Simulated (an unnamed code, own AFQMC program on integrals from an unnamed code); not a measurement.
# CH₂Si (singlet): AFQMC on the coupled-cluster ladder at distance Si1–C2 = 2.030 Å, cc-pVDZ

Aim: compute CH₂Si (singlet) with auxiliary-field quantum Monte Carlo on the same integrals as coupled cluster, and set the energies side by side.

Method: cc-pVDZ, frozen cores; program: unnamed code, Gaussian basis, and an in-house AFQMC program on its integrals; all values are calculated.

Plan: PBE (unrestricted); r2SCAN (unrestricted); PBE0 (unrestricted); B3LYP (unrestricted); wB97M-V (unrestricted); B2PLYP (unrestricted); CCSD(T) on RHF; CCSDT(Q) on RHF; Phaseless AFQMC, CISD trial on RHF; Phaseless AFQMC, single-determinant trial on RHF; Free-projection AFQMC, CISD trial on RHF; Phaseless AFQMC, CISD trial on RHF; UHF; CCSD(T) on UHF; CCSDT(Q) on UHF; Phaseless AFQMC, CISD trial on UHF; Phaseless AFQMC, single-determinant trial on UHF; Free-projection AFQMC, CISD trial on UHF.

5 further runs of the same task are left out: 5 that didn't finish.

### 1 The geometry

The geometry derives from a PBE0/def2-TZVP stationary point (not a proven minimum). One bond is set to the value named and the two fragments are kept rigid.

4 atoms, charge 0, spin multiplicity 1.

Atoms are counted from 1 here; the program's logs count them from 0.

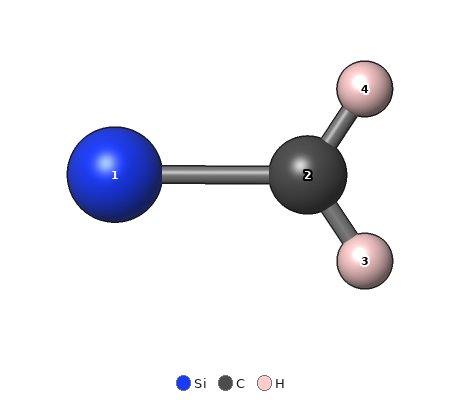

The structure; silicon blue, carbon dark grey, hydrogen pink; atoms are numbered from 1 in the order of the file.

Coordinates:

```xyz
4
CH2Si
Si    0.0000    0.0000    0.7049
C     0.0000    0.0000   -1.3251
H     0.0000   -0.9093   -1.9266
H     0.0000    0.9093   -1.9266
```

### 2 PBE (unrestricted)

The input, in.yaml:

```yaml
crystal:
  periodic: [false, false, false]
  atoms:
    - {symbol: Si, position_ang: [0.000000, 0.000000, 0.704944]}
    - {symbol: C, position_ang: [0.000000, 0.000000, -1.325056]}
    - {symbol: H, position_ang: [0.000000, -0.909276, -1.926624]}
    - {symbol: H, position_ang: [0.000000, 0.909276, -1.926624]}
basis:
  gaussian: {orbitals: cc-pVDZ}
magnetization: {spin_polarized: true, initial_magnetization: 0}
hamiltonian: {xc: {name: PBE}}
output: {orbitals: {seedname: orbitals}}
```

Started as:

```
dft run in.yaml --threads 1 --pin off --events-out ev --progress --plain --max-ram 1382MiB
```

Output:

```text
Functional definition: PBE
  name "PBE"
  cite "Perdew, Burke & Ernzerhof, Phys. Rev. Lett. 77, 3865 (1996) doi:10.1103/PhysRevLett.77.3865"
  parent pbe
  parameter kappa = 0.804
  parameter beta = 0.06672455060314922
  exchange = pbe_x(kappa = kappa, mu = beta*pi^2/3)
  correlation = pbe_c(beta = beta)
534 factors; their error is unknown
mean field evaluation 1: about -8923.1162 eV, gradient 4.8e1 eV
mean field evaluation 2: about -8809.0621 eV, gradient 9.1e1 eV
mean field evaluation 4: about -8935.4639 eV, gradient 1.7e1 eV
mean field evaluation 8: about -8938.2412 eV, gradient 1.1e-1 eV
mean field evaluation 16: about -8938.2296 eV, gradient 2.8e-5 eV
mean field evaluation 32: about -8932.7797 eV, gradient 1.3e-1 eV
mean field evaluation 64: about -8936.8775 eV, gradient 5.5e0 eV
mean field -8938.22964319 eV, -328.4738808375 hartree, gradient 4.9e-6 eV, S^2 0.000000; 9 other end points of the search recorded, 0 dependent functions left out
reference -8938.22966935 eV, -328.4738817989 hartree; 11, 11 occupied and 31, 31 virtual orbitals, 534 factors
Total energy: -8938.22966935 eV, -328.4738817989 hartree
```

Run time: 2 s. Hardware: 1 thread of AMD EPYC 7R13 (Zen 3), shared host.

From the report: ⟨S²⟩ of the determinant 0.000 (pure singlet: 0.00).

### 3 r2SCAN (unrestricted)

in.yaml, as its differences from that of step 2:

```diff
@@ -10,3 +10,2 @@
 magnetization: {spin_polarized: true, initial_magnetization: 0}
-hamiltonian: {xc: {name: PBE}}
-output: {orbitals: {seedname: orbitals}}
+hamiltonian: {xc: {name: r2SCAN}}
```

Same command.

Output, shortened:

```text
Functional definition: r2SCAN
  name "r2SCAN"
  cite "Furness, Kaplan, Ning, Perdew & Sun, J. Phys. Chem. Lett. 11, 8208 (2020) doi:10.1021/acs.jpclett.0c02405"
  cite "Furness, Kaplan, Ning, Perdew & Sun, J. Phys. Chem. Lett. 11, 9248 (2020) doi:10.1021/acs.jpclett.0c03077"
  parent r2scan
[...]
534 factors; their error is unknown
[...]
mean field -8942.14239744 eV, -328.6176719040 hartree, gradient 3.9e-6 eV, S^2 0.205314; 9 other end points of the search recorded, 0 dependent functions left out
reference -8942.14240595 eV, -328.6176722167 hartree; 11, 11 occupied and 31, 31 virtual orbitals, 534 factors
Total energy: -8942.14240595 eV, -328.6176722167 hartree
```

Run time: 6.5 s. Hardware: 1 thread of AMD EPYC 7R13 (Zen 3), shared host.

From the report: ⟨S²⟩ of the determinant 0.205 (pure singlet: 0.00).

### 4 PBE0 (unrestricted)

in.yaml, as its differences from that of step 3:

```diff
@@ -10,2 +10,3 @@
 magnetization: {spin_polarized: true, initial_magnetization: 0}
-hamiltonian: {xc: {name: r2SCAN}}
+hamiltonian: {xc: {name: PBE0}}
+output: {orbitals: {seedname: orbitals}}
```

Same command.

Output, shortened:

```text
Functional definition: PBE0
  name "PBE0"
  cite "Adamo & Barone, J. Chem. Phys. 110, 6158 (1999) doi:10.1063/1.478522"
  cite "Perdew, Burke & Ernzerhof, Phys. Rev. Lett. 77, 3865 (1996) doi:10.1103/PhysRevLett.77.3865"
  parent pbe
[...]
404 factors; integrals over basis functions are off by at most 1.2e-3 eV
[...]
mean field -8938.90485646 eV, -328.4986944677 hartree, gradient 2.1e-5 eV, S^2 0.203688; 5 other end points of the search recorded, 0 dependent functions left out
reference -8938.90487662 eV, -328.4986952085 hartree; 11, 11 occupied and 31, 31 virtual orbitals, 404 factors
Total energy: -8938.90487662 eV, -328.4986952085 hartree
```

Run time: 1.8 s. Hardware: 1 thread of AMD EPYC 7R13 (Zen 3), shared host.

From the report: ⟨S²⟩ of the determinant 0.204 (pure singlet: 0.00).

### 5 B3LYP (unrestricted)

in.yaml, as its differences from that of step 4:

```diff
@@ -10,3 +10,2 @@
 magnetization: {spin_polarized: true, initial_magnetization: 0}
-hamiltonian: {xc: {name: PBE0}}
-output: {orbitals: {seedname: orbitals}}
+hamiltonian: {xc: {name: B3LYP}}
```

Same command.

Output, shortened:

```text
Functional definition: B3LYP
  name "B3LYP"
  cite "Stephens, Devlin, Chabalowski & Frisch, J. Phys. Chem. 98, 11623 (1994) doi:10.1021/j100096a001"
  cite "Becke, Phys. Rev. A 38, 3098 (1988) doi:10.1103/PhysRevA.38.3098"
  cite "Lee, Yang & Parr, Phys. Rev. B 37, 785 (1988) doi:10.1103/PhysRevB.37.785"
  cite "Vosko, Wilk & Nusair, Can. J. Phys. 58, 1200 (1980) doi:10.1139/p80-159"
[...]
404 factors; integrals over basis functions are off by at most 1.2e-3 eV
[...]
mean field -8944.29026217 eV, -328.6966044770 hartree, gradient 8.6e-6 eV, S^2 0.007963; 4 other end points of the search recorded, 0 dependent functions left out
reference -8944.29044486 eV, -328.6966111908 hartree; 11, 11 occupied and 31, 31 virtual orbitals, 404 factors
Total energy: -8944.29044486 eV, -328.6966111908 hartree
```

It took 2.8 s on 1 thread of AMD EPYC 7R13 (Zen 3), shared host.

From the report: ⟨S²⟩ of the determinant 0.008 (pure singlet: 0.00).

### 6 wB97M-V (unrestricted)

in.yaml, as its differences from that of step 5:

```diff
@@ -10,2 +10,3 @@
 magnetization: {spin_polarized: true, initial_magnetization: 0}
-hamiltonian: {xc: {name: B3LYP}}
+hamiltonian: {xc: {name: wB97M-V}}
+output: {orbitals: {seedname: orbitals}}
```

Launched as before.

Output, shortened:

```text
Functional definition: wB97M-V
  name "wB97M-V"
  cite "Mardirossian & Head-Gordon, J. Chem. Phys. 144, 214110 (2016) doi:10.1063/1.4952647"
  cite "Becke, J. Chem. Phys. 107, 8554 (1997) doi:10.1063/1.475007"
  cite "Vydrov & Van Voorhis, J. Chem. Phys. 133, 244103 (2010) doi:10.1063/1.3521275"
  # Of w^i u^j: cxij and so on, Table III.
[...]
  gx(w, u) = 1 - cx + cx01*u + cx10*w
  gss(w, u) = css00 + css04*u^4 + css10*w + css20*w^2 + css43*w^4*u^3
  gos(w, u) = cos00 + cos10*w + (cos20 + cos21*u)*w^2 + (cos60 + cos61*u)*w^6
[...]
      + integral(e_c_pw_mod_opposite_spin*gos(b97_w_opposite, b97_u_opposite)) + vv10(b, c)
404 factors; integrals over basis functions are off by at most 1.2e-3 eV
142 factors; integrals over basis functions are off by at most 8.4e-6 eV
[...]
mean field -8942.50204514 eV, -328.6308887131 hartree, gradient 4.7e-6 eV, S^2 0.000000; 3 other end points of the search recorded, 0 dependent functions left out
reference -8942.50207546 eV, -328.6308898276 hartree; 11, 11 occupied and 31, 31 virtual orbitals, 404 factors
Total energy: -8942.50207546 eV, -328.6308898276 hartree
```

Run time: 4.7 s. Hardware: 1 thread of AMD EPYC 7R13 (Zen 3), shared host.

From the report: ⟨S²⟩ of the determinant 0.000 (pure singlet: 0.00).

### 7 B2PLYP (unrestricted)

in.yaml, as its differences from that of step 6:

```diff
@@ -10,3 +10,3 @@
 magnetization: {spin_polarized: true, initial_magnetization: 0}
-hamiltonian: {xc: {name: wB97M-V}}
-output: {orbitals: {seedname: orbitals}}
+hamiltonian: {xc: {name: B2PLYP}}
+correlation: {electrons: outside_noble_gas}
```

Same command.

Output, shortened:

```text
Functional definition: B2PLYP
  name "B2PLYP"
  cite "Grimme, J. Chem. Phys. 124, 034108 (2006) doi:10.1063/1.2148954"
  cite "Becke, Phys. Rev. A 38, 3098 (1988) doi:10.1103/PhysRevA.38.3098"
  cite "Lee, Yang & Parr, Phys. Rev. B 37, 785 (1988) doi:10.1103/PhysRevB.37.785"
[...]
404 factors; integrals over basis functions are off by at most 1.2e-3 eV
[...]
mean field -8937.09301298 eV, -328.4321104478 hartree, gradient 7.6e-6 eV, S^2 0.502021; 10 other end points of the search recorded, 0 dependent functions left out
6 core orbitals not correlated: weight in the atoms' cores, before any rotation towards them, 1.000 or more for the frozen orbitals, at most 0.000 for the correlated occupied ones
reference -8937.09312939 eV, -328.4321147256 hartree; 5, 5 occupied and 31, 31 virtual orbitals, 404 factors
second order -6.77584833 eV of doubles, -0.00000000 eV of singles
Total energy: -8938.92260843 eV, -328.4993468406 hartree
```

Run time: 4.6 s. Hardware: 1 thread of AMD EPYC 7R13 (Zen 3), shared host.

From the report: ⟨S²⟩ of the determinant 0.502 (pure singlet: 0.00). The determinant is far from a pure spin state, so its energy mixes those of several spin states (harmless only where they are near-degenerate, as at dissociation).

### 8 CCSD(T) on RHF

in.yaml, as its differences from that of step 7:

```diff
@@ -9,4 +9,3 @@
   gaussian: {orbitals: cc-pVDZ}
-magnetization: {spin_polarized: true, initial_magnetization: 0}
-hamiltonian: {xc: {name: B2PLYP}}
-correlation: {electrons: outside_noble_gas}
+magnetization: {spin_polarized: false}
+correlation: {method: ccsd_t, electrons: outside_noble_gas, hamiltonian_folder: ham}
```

Launched as before.

Output, shortened:

```text
Functional definition: HF
  name "HF"
  cite "Fock, Z. Phys. 61, 126 (1930) doi:10.1007/BF01340294"
  parent pbe
[...]
404 factors; integrals over basis functions are off by at most 1.2e-3 eV
[...]
mean field -8920.77736474 eV, -327.8325214341 hartree, gradient 1.6e-6 eV, S^2 0.000000; 5 other end points of the search recorded, 0 dependent functions left out; unrestricted orbitals would lower it
determinant -8920.77736474 eV, -327.8325214341 hartree, with singles and doubles -8927.81745489 eV, -328.0912399752 hartree
determinant -8913.14070870 eV, -327.5518795011 hartree, with singles and doubles -8920.23691476 eV, -327.8126602637 hartree
6 core orbitals not correlated: weight in the atoms' cores, before any rotation towards them, 1.000 or more for the frozen orbitals, at most 0.000 for the correlated occupied ones
reference -8920.77736474 eV, -327.8325214341 hartree; 5, 5 occupied and 31, 31 virtual orbitals, 404 factors
second order -6.20423862 eV of doubles, -0.00000000 eV of singles
cycle   1  -7.04019502 eV  change   -1.0e-4 eV  update   5.9e-4
[...]
cycle   6  -7.04012774 eV  change   -5.7e-6 eV  update   2.9e-6
perturbative correction -0.35675523 eV, -0.0131105130 hartree
Total energy: -8928.17424771 eV, -328.1043518695 hartree
```

Wall time 0.66 s (1 thread of AMD EPYC 7R13 (Zen 3), shared host).

From the report: correlation -7.3969 eV; T1 0.021; largest double amplitude 0.23.

This run also writes the integrals to the folder ham.

### 9 CCSDT(Q) on RHF

in.yaml, as its differences from that of step 8:

```diff
@@ -10,2 +10,2 @@
 magnetization: {spin_polarized: false}
-correlation: {method: ccsd_t, electrons: outside_noble_gas, hamiltonian_folder: ham}
+correlation: {method: ccsdt_q, electrons: outside_noble_gas}
```

Same command.

Output, shortened:

```text
Functional definition: HF
  name "HF"
  cite "Fock, Z. Phys. 61, 126 (1930) doi:10.1007/BF01340294"
  parent pbe
[...]
784 factors; integrals over basis functions are off by at most 1.6e-7 eV
[...]
mean field -8920.77738760 eV, -327.8325222742 hartree, gradient 1.8e-6 eV, S^2 0.000000; 5 other end points of the search recorded, 0 dependent functions left out; unrestricted orbitals would lower it
determinant -8920.77738760 eV, -327.8325222742 hartree, with singles and doubles -8927.81747579 eV, -328.0912407434 hartree
determinant -8913.14073550 eV, -327.5518804859 hartree, with singles and doubles -8920.23695152 eV, -327.8126616146 hartree
6 core orbitals not correlated: weight in the atoms' cores, before any rotation towards them, 1.000 or more for the frozen orbitals, at most 0.000 for the correlated occupied ones
reference -8920.77738760 eV, -327.8325222742 hartree; 5, 5 occupied and 31, 31 virtual orbitals, 784 factors
second order -6.20427080 eV of doubles, -0.00000000 eV of singles
cycle   1  -6.58663129 eV  change   -3.8e-1 eV  update   1.2e-1
[...]
cycle  16  -7.42462537 eV  change   -1.4e-7 eV  update   5.1e-7
perturbative correction -0.03906075 eV, -0.0014354562 hartree
Total energy: -8928.24107372 eV, -328.1068076799 hartree
```

Run time: 2.9 s. Hardware: 1 thread of AMD EPYC 7R13 (Zen 3), shared host.

From the report: correlation -7.4637 eV; T1 0.021; largest double amplitude 0.27.

### 10 Phaseless AFQMC, CISD trial on RHF

It reads the integrals that the CCSD(T) run on this determinant wrote.

Started as:

```
afqmc ham --method phaseless --trial cisd --walkers 70 --populations 1 --least-time 40 --time-step 0.005 --steps-per-block 50 --equilibration-blocks 28 --max-blocks 300 --target-error 0.00038 --factor-cut 1e-05 --seed 9911 --release-times 0.24,0.51,0.99,1.62,2.4 --release-step 0.03 --release-every 4 --taylor-order 6
```

Output:

```text
orbitals 36  electrons 5 5  factors 272 of 404
reference energy -327.83252143 Eh
CCSD correlation -0.25871941 Eh in 11 cycles, weight of the determinant in the CISD state 0.8280
energy of the start -328.091241 Eh
 block  time / (1/Eh)  mean weight  energy / Eh
     1     0.250  1.0021  -328.087704
     2     0.500  0.9997  -328.089382
     3     0.750  0.9994  -328.090058
     4     1.000  1.0006  -328.096093
     5     1.250  1.0008  -328.097062
     6     1.500  1.0014  -328.098401
     7     1.750  0.9999  -328.098720
     8     2.000  0.9996  -328.103366
     9     2.250  0.9995  -328.106415
    10     2.500  0.9998  -328.102932
    17     4.250  0.9993  -328.119739
    25     6.250  0.9996  -328.103020
    33     8.250  1.0006  -328.108275
    41    10.250  0.9996  -328.106950
    49    12.250  1.0025  -328.110338
    57    14.250  1.0011  -328.103415
    65    16.250  0.9982  -328.107233
    73    18.250  1.0013  -328.109310
    81    20.250  0.9991  -328.098377
    89    22.250  0.9993  -328.112608
    97    24.250  0.9990  -328.107538
   105    26.250  0.9983  -328.097658
   113    28.250  0.9994  -328.103167
   121    30.250  1.0007  -328.107570
   129    32.250  1.0002  -328.110793
   137    34.250  0.9999  -328.102591
   145    36.250  1.0005  -328.095343
   153    38.250  0.9996  -328.102658
   161    40.250  0.9989  -328.102548
   169    42.250  1.0017  -328.103433
   177    44.250  1.0017  -328.106657
   185    46.250  1.0001  -328.092462
   193    48.250  0.9995  -328.108236
   201    50.250  0.9984  -328.099885
   209    52.250  0.9991  -328.094979
   217    54.250  0.9994  -328.100857
   225    56.250  0.9981  -328.118261
   233    58.250  1.0010  -328.100536
   241    60.250  1.0023  -328.104799
   249    62.250  0.9998  -328.099222
   257    64.250  0.9992  -328.103094
   265    66.250  0.9992  -328.107946
   273    68.250  0.9988  -328.108797
   281    70.250  0.9998  -328.106433
   289    72.250  1.0008  -328.099898
   297    74.250  0.9995  -328.114107
   305    76.250  1.0021  -328.103235
   313    78.250  1.0013  -328.104239
   321    80.250  0.9990  -328.112982
blocks merged  error / Eh  count
     1  0.000414  300
     2  0.000511  150
     4  0.000595  75
     8  0.000706  37
    16  0.000751  18
    32  0.000839  9
released: time / (1/Eh)  energy / Eh  error  mean overlap
  0.24  -328.105577  0.000884  1.0114
  0.51  -328.106085  0.000740  1.0064
  0.99  -328.106263  0.000698  1.0004
  1.62  -328.106186  0.000752  1.0027
  2.40  -328.105201  0.000943  1.0250
energy -328.105534 +/- 0.000751 Eh
```

Energy -8928.2064 ± 0.0204 eV. Caveats: constraint bias not in the error; error above the target.

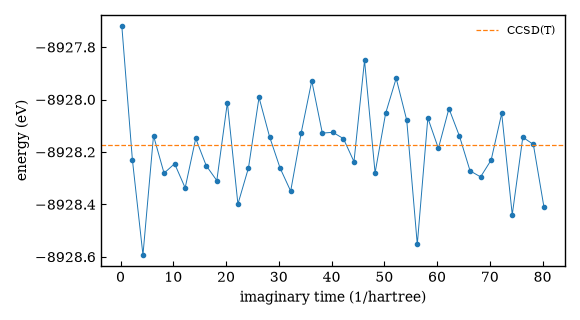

Block energies along the walk.

### 11 Phaseless AFQMC, single-determinant trial on RHF

It reads the integrals that the CCSD(T) run on this determinant wrote.

Started as:

```
afqmc ham --method phaseless --trial hf --walkers 140 --populations 1 --least-time 40 --time-step 0.005 --steps-per-block 20 --equilibration-blocks 112 --max-blocks 600 --target-error 0.00114 --factor-cut 1e-05 --seed 7468 --taylor-order 6
```

Output:

```text
orbitals 36  electrons 5 5  factors 272 of 404
reference energy -327.83252143 Eh
CCSD correlation -0.25871941 Eh in 11 cycles, weight of the determinant in the CISD state 0.8280
energy of the start -327.832521 Eh
 block  time / (1/Eh)  mean weight  energy / Eh
     1     0.100  1.0009  -327.880034
     2     0.200  1.0017  -327.911154
     3     0.300  0.9991  -327.944100
     4     0.400  1.0002  -327.961244
     5     0.500  1.0017  -327.986318
     6     0.600  1.0008  -328.000696
     7     0.700  0.9999  -328.010180
     8     0.800  1.0026  -328.017472
     9     0.900  0.9999  -328.016801
    10     1.000  1.0006  -328.030126
    18     1.800  0.9985  -328.081780
    35     3.500  1.0011  -328.116393
    52     5.200  1.0024  -328.095452
    69     6.900  1.0004  -328.104468
    86     8.600  1.0004  -328.097168
   103    10.300  0.9993  -328.094541
   120    12.000  1.0004  -328.079821
   137    13.700  0.9991  -328.106540
   154    15.400  1.0016  -328.165406
   171    17.100  1.0001  -328.074824
   188    18.800  1.0002  -328.104303
   205    20.500  0.9998  -328.098696
   222    22.200  1.0011  -328.098475
   239    23.900  1.0012  -328.104536
   256    25.600  0.9996  -328.090633
   273    27.300  0.9987  -328.109112
   290    29.000  0.9992  -328.103860
   307    30.700  1.0000  -328.078749
   324    32.400  1.0017  -328.123939
   341    34.100  0.9990  -328.089624
   358    35.800  1.0012  -328.110139
   375    37.500  0.9982  -328.092883
   392    39.200  1.0013  -328.133591
   409    40.900  0.9996  -328.091706
   426    42.600  1.0007  -328.091285
   443    44.300  1.0009  -328.101751
   460    46.000  0.9999  -328.125700
   477    47.700  0.9995  -328.102465
   494    49.400  1.0006  -328.113351
   511    51.100  1.0018  -328.101338
   528    52.800  0.9978  -328.124457
   545    54.500  0.9996  -328.133095
   562    56.200  0.9995  -328.104627
   579    57.900  0.9994  -328.130256
   596    59.600  0.9988  -328.109013
   613    61.300  0.9997  -328.104560
   630    63.000  0.9999  -328.092529
   647    64.700  1.0001  -328.101188
   664    66.400  1.0014  -328.121640
   681    68.100  1.0014  -328.117140
   698    69.800  0.9993  -328.089169
blocks merged  error / Eh  count
     1  0.001069  600
     2  0.001417  300
     4  0.001748  150
     8  0.002032  75
    16  0.002393  37
    32  0.002920  18
    64  0.002870  9
energy -328.102690 +/- 0.002920 Eh
```

Energy -8928.1290 ± 0.0795 eV. Caveats: constraint bias not in the error; error above the target.

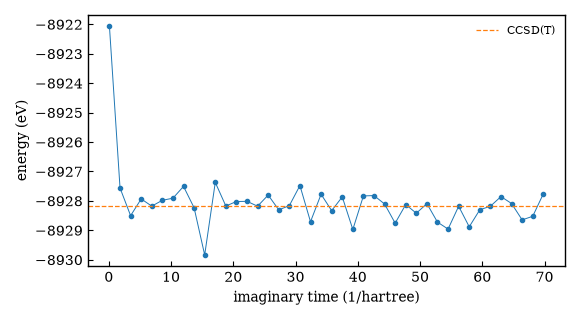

Block energies along the walk.

### 12 Free-projection AFQMC, CISD trial on RHF

It reads the integrals that the CCSD(T) run on this determinant wrote.

Started as:

```
afqmc ham --method free --trial cisd --walkers 70 --time-step 0.03 --max-blocks 80 --target-error 0.00038 --factor-cut 1e-05 --seed 8861 --times 0,0.21,0.42,0.81,1.2,1.8,2.4,3 --taylor-order 8
```

Output:

```text
orbitals 36  electrons 5 5  factors 272 of 404
reference energy -327.83252143 Eh
CCSD correlation -0.25871941 Eh in 11 cycles, weight of the determinant in the CISD state 0.8280
repeat  energy at the last time / Eh  error
    10  -328.106236  0.001742
    20  -328.104327  0.001351
    30  -328.105899  0.001477
    40  -328.106058  0.001250
    50  -328.106108  0.001075
    60  -328.106297  0.001030
    70  -328.106474  0.000955
    80  -328.106991  0.000929
time / (1/Eh)  energy / Eh  error  mean overlap
  0.00  -328.090846  0.000422  1.2058
  0.21  -328.097309  0.000499  1.1914
  0.42  -328.100288  0.000534  1.1860
  0.81  -328.103489  0.000505  1.1796
  1.20  -328.103867  0.000477  1.2075
  1.80  -328.105936  0.000679  1.1980
  2.40  -328.106303  0.000670  1.1976
  3.00  -328.106991  0.000929  1.1993
energy -328.106991 +/- 0.000929 Eh
```

Energy -8928.2461 ± 0.0253 eV. Caveats: remainder of the start not in the error; error above the target.

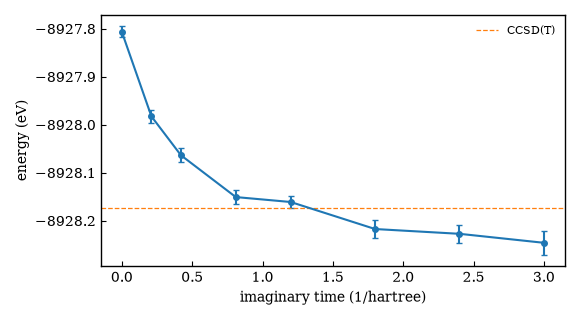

Energy against projection time, with error bars.

(Continued in part 2 of 2.)
